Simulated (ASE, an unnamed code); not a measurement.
# How settings change the result for Zhiqinite (Fddd), TiSi2 (72 atoms), part 3 of 3

Aim: see how far forces, energy and pressure of Zhiqinite (Fddd), TiSi2 (72 atoms) move when the settings change, and what each change costs. A setting counts as converged where the r.m.s. difference of forces stays under 1 % of the r.m.s. force.

unnamed code; Kohn-Sham DFT, PBE, PAW (set soft_2), plane waves.

So far. Step 9 (Cutoff 500 eV): Forces differ from the reference by 0.11 meV/Å r.m.s., 0.015 % of their size, well within a tolerance of 1 %; the energy by -0.45 meV/atom. Step 10 (Dispersion D4): Forces differ from the reference by 5.8 meV/Å r.m.s., 0.83 % of their size; the pressure by -4.5 GPa.

The database entry behind the starting cell is an old determination (1939), so it need not match the best structure at ambient conditions.

### 12. The reference in detail

The comparisons rest on this run, so its electronic structure is set out here.

Length of the force by element:

```csv
element,coordination,atoms,mean length of the force (eV/Å),spread,least,most
Si,all,48,0.918,0.368,0.229,1.74
Ti,all,24,1.47,0.516,0.612,2.75
```

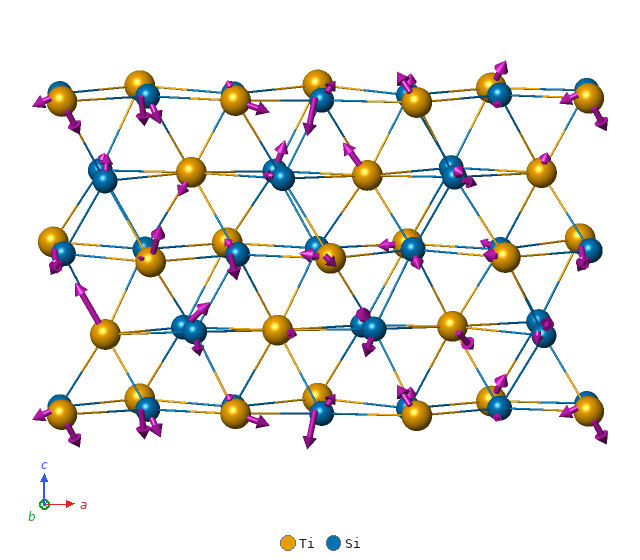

Forces as arrows; the longest in the cell is 2.75 eV/Å. Drawn is a slice 4 Å thick, seen along the normal of the ac plane.

Intrinsic-atomic-orbital charges by element:

```csv
element,coordination,atoms,mean charge (e),spread,least,most
Si,all,48,-0.134,0.0128,-0.167,-0.112
Ti,all,24,0.269,0.0263,0.214,0.319
```

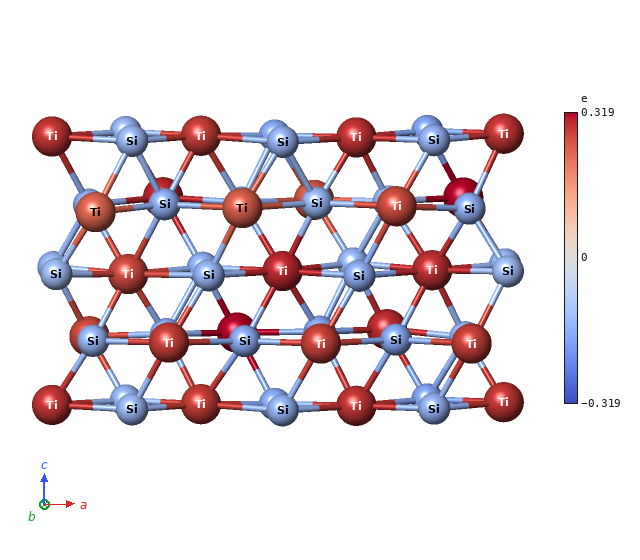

Atoms coloured by intrinsic-atomic-orbital charge. Drawn is a slice 4 Å thick, seen along the normal of the ac plane.

States in the cell by windows of 1 eV, zero at the Fermi level; the larger projections on atomic orbitals stand beside the total:

```csv
from (eV),to (eV),total,Ti d,Si p,Si s
-10,-9,9.8,0.5,3.3,5.1
-9,-8,19.4,1.6,7.0,9.4
-8,-7,16.5,1.9,6.2,7.3
-7,-6,11.4,1.6,3.7,5.5
-6,-5,19.9,2.4,9.3,6.7
-5,-4,22.3,3.2,14.2,3.2
-4,-3,27.6,4.8,16.9,3.6
-3,-2,36.9,9.4,21.7,3.8
-2,-1,53.4,22.3,26.4,2.3
-1,0,46.5,29.1,13.9,1.3
0,1,20.1,13.3,4.8,0.8
1,2,33.9,24.0,5.7,2.0
2,3,56.3,35.5,11.3,5.2
```

The curve was stored every 0.100 eV, coarse against its broadening of 0.08 eV, so these counts are rough.

Between -26 and -10 eV lie 24 more states.

The stored curve holds about 287 of the 480 electrons; the rest, give or take the few that broadening carries across the Fermi level, lie in deeper levels below its range.

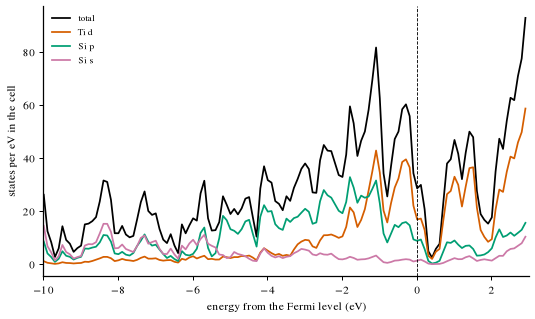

Total and projected density of states, with the broadening of the input.

The levels nearest the highest filled one (over half full), pooled over k-points and spins:

```csv
level less the highest filled one (eV),occupation
-0.103,2.00
-0.0789,1.98
-0.0733,1.98
-0.0501,1.89
-0.0475,1.87
0,1.13
0.0285,0.521
0.0496,0.215
0.0538,0.175
0.0559,0.157
0.0747,0.052
0.0884,0.02
```

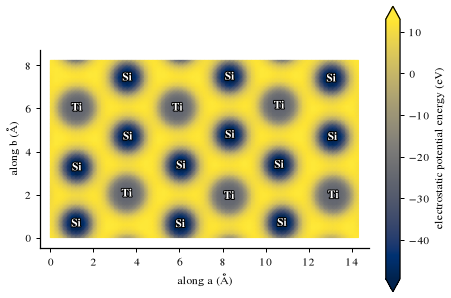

Electrostatic potential energy in the ab plane at fractional z = 0.001, with atoms of Ti and Si within 0.2 Å of it. With pseudopotentials it is smooth inside the atoms' cores, unlike the true potential. The map starts off the cell's origin, so that atoms lie inside it.

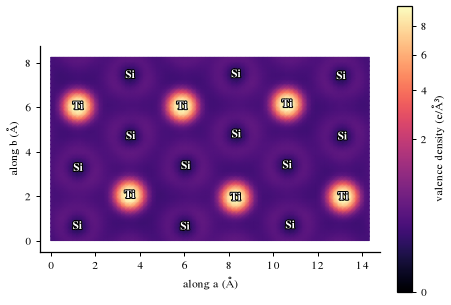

Valence density in the ab plane at fractional z = 0.001, with atoms of Ti and Si within 0.2 Å of it. It is the smooth field of the valence electrons, not physical close to the nuclei. The map starts off the cell's origin, so that atoms lie inside it. The colour scale is stretched toward low values.

Mean intrinsic-atomic-orbital charges: Si -0.13, Ti +0.27 e. Charges this small depend on the projection, at times even in sign. Within 0.4 eV of the Fermi level the largest share is Ti d (67 % of the projected weight).

### 13. Local order

These statistics describe the geometry on which the runs were made.

Density 4.12 g/cm³, 13.96 Å³ an atom.

g(r), total and by pair (bins of 0.2 Å):

```csv
r (Å),total,Si-Si,Si-Ti,Ti-Ti
2.30,0.16,0.18,0.18,0.00
2.50,2.71,1.88,4.23,0.00
2.70,3.72,2.85,5.51,0.00
2.90,1.33,1.02,1.88,0.31
3.10,1.18,1.84,0.00,3.26
3.30,0.93,1.37,0.00,2.85
3.50,0.03,0.03,0.00,0.12
3.70,0.00,0.00,0.00,0.00
3.90,0.01,0.00,0.02,0.00
4.10,1.02,0.75,1.54,0.00
4.30,1.59,1.16,2.43,0.00
4.50,1.25,1.23,1.38,0.81
4.70,1.87,2.71,0.05,5.71
4.90,1.22,1.85,0.00,3.55
5.10,0.09,0.14,0.01,0.22
5.30,0.98,0.83,1.37,0.00
5.50,2.20,1.50,3.44,0.00
5.70,0.89,0.75,1.24,0.08
5.90,0.50,0.72,0.01,1.58
6.10,0.14,0.24,0.02,0.23
6.30,0.75,0.55,1.14,0.00
6.50,1.79,1.57,2.21,0.94
6.70,1.23,1.52,0.61,2.57
6.90,0.33,0.51,0.01,0.94
7.10,0.51,0.46,0.69,0.00
7.30,2.38,1.80,3.46,0.41
7.50,1.35,1.58,0.85,2.46
7.70,0.66,1.00,0.05,1.79
```

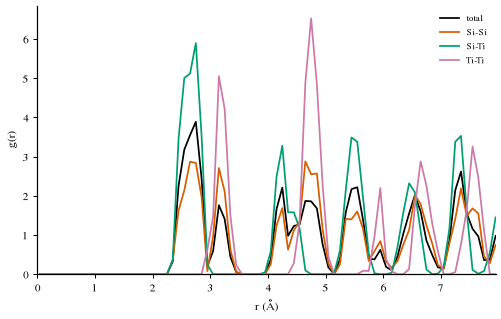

Pair distribution functions.

A closer look about Ti7, whose charge lies farthest from its element's mean: 10 atoms, nearest first, numbered in the order of the input, with positions taken from that point.

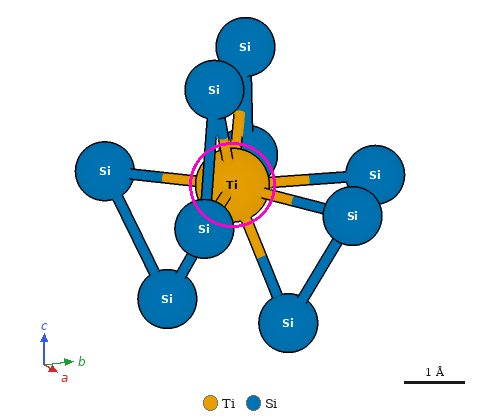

The atoms of the table, within 2.8 Å (arrows a, b, c point along x, y, z); some may hide others; the central atom is ringed.

```csv
atom,x,y,z,distance (Å),intrinsic-atomic-orbital charge (e),Fx,Fy,Fz (eV/Å)
Ti7,0.00,0.00,0.00,0.00,0.21,0.07,-1.42,-1.20
Si18,1.22,-0.79,2.01,2.48,-0.13,0.10,-0.23,0.53
Si65,-1.18,0.68,2.07,2.48,-0.13,-0.01,-0.41,0.17
Si19,1.15,0.57,-2.18,2.53,-0.12,-0.06,0.30,-0.17
Si69,-2.29,1.15,-0.10,2.57,-0.12,-1.00,0.54,0.14
Si68,-1.18,-0.73,-2.19,2.59,-0.14,-0.08,-0.27,-0.76
Si22,-0.03,2.59,-0.05,2.59,-0.11,0.06,0.91,-1.48
Si21,2.28,1.30,-0.13,2.63,-0.12,0.94,-0.20,0.09
Si64,-2.27,-1.44,-0.15,2.69,-0.15,-0.65,0.03,0.28
Si16,2.39,-1.42,-0.09,2.78,-0.14,-0.08,-0.12,-0.18
```

### 14. Summary of results

```yaml
free_energy_per_atom: -1257.5856 eV/atom
density: 4.125 g/cm³
pressure: 3.827 GPa
r_m_s_force_component: 0.6983 eV/Å
wall_time_of_the_9_dft_runs: 10 min
```

**Reading.** Tightening the reference moves its forces by 0.015 % with a cutoff of 500 eV and 7.1 % with the k-mesh 2×3×3, so it isn't converged in k-sampling. Of the other numerical variants, support functions high (0.020 %) stays within 1 % of the reference. Accuracy low had no effect here: forces stay within 0.002 meV/Å and the energy within 0.002 meV/atom. Among the changes of functional, dispersion, potentials or spin set against this reference, functional BLYP moves the forces most, by 46 meV/Å r.m.s. (6.6 %). At 72 atoms the run with support functions high takes roughly 4.6 times the time of plane waves (whose run also made extra analyses, so the like-for-like ratio is larger), in 11 SCF cycles against 7. Differences between support functions and plane waves include what basis error the plane-wave run still has.

8 levels are partly filled, by over 2 % (on the run's k-points): no clear gap opens at this level.

What to keep in mind: The geometry starts from published positions, was displaced at random and isn't relaxed at this level: its force components are 0.70 eV/Å r.m.s. The pressure of 3.8 GPa belongs to a cell and atoms that aren't relaxed at this level.

Wall times in the study that this comes from, which may hold more runs than are used here (TiSi2, 72 atoms), on shared hosts:

| program | run | level | k-mesh | cutoff | hardware | wall time |
| --- | --- | --- | --- | --- | --- | --- |
| ASE | building the cell | – | – | – | 1 thread of Intel Xeon at 2.80GHz (Skylake/Cascade Lake) | 1.4 s |
| unnamed code | SCF and DOS | PBE | 1×2×2 | 420 eV | 8 threads of Arm Neoverse V2 | 32 s |
| unnamed code | SCF and DOS | PBE | 1×2×2 | 1230 eV | 8 threads of Arm Neoverse V2 | 2.5 min |
| unnamed code | SCF and DOS | PBEsol | 1×2×2 | 420 eV | 8 threads of Arm Neoverse V2 | 30 s |
| unnamed code | SCF and DOS (altered settings) | PBE | 1×2×2 | 420 eV | 8 threads of Arm Neoverse V2 | 30 s |
| unnamed code | SCF | PBE, high-accuracy support functions | 1×2×2 | 420 eV | 8 threads of Arm Neoverse V2 | 2.4 min |
| unnamed code | SCF and DOS | PBE | 2×3×3 | 420 eV | 8 threads of Arm Neoverse V2 | 2.1 min |
| unnamed code | SCF and DOS | BLYP | 1×2×2 | 420 eV | 8 threads of Arm Neoverse V2 | 31 s |
| unnamed code | SCF and DOS | PBE | 1×2×2 | 500 eV | 8 threads of Arm Neoverse V2 | 41 s |
| unnamed code | SCF and DOS | PBE+D4 | 1×2×2 | 420 eV | 8 threads of Arm Neoverse V2 | 31 s |

[Logs are printed without paths, hosts, clocks, repeated set-up lines and the standing remarks that a program may print on its own settings, such as how far it seeks lower states.]

[Hosts, paths, dates, database ids (printed as entryN), source tags and the programs' standing remarks are cut or masked in the printed files.]
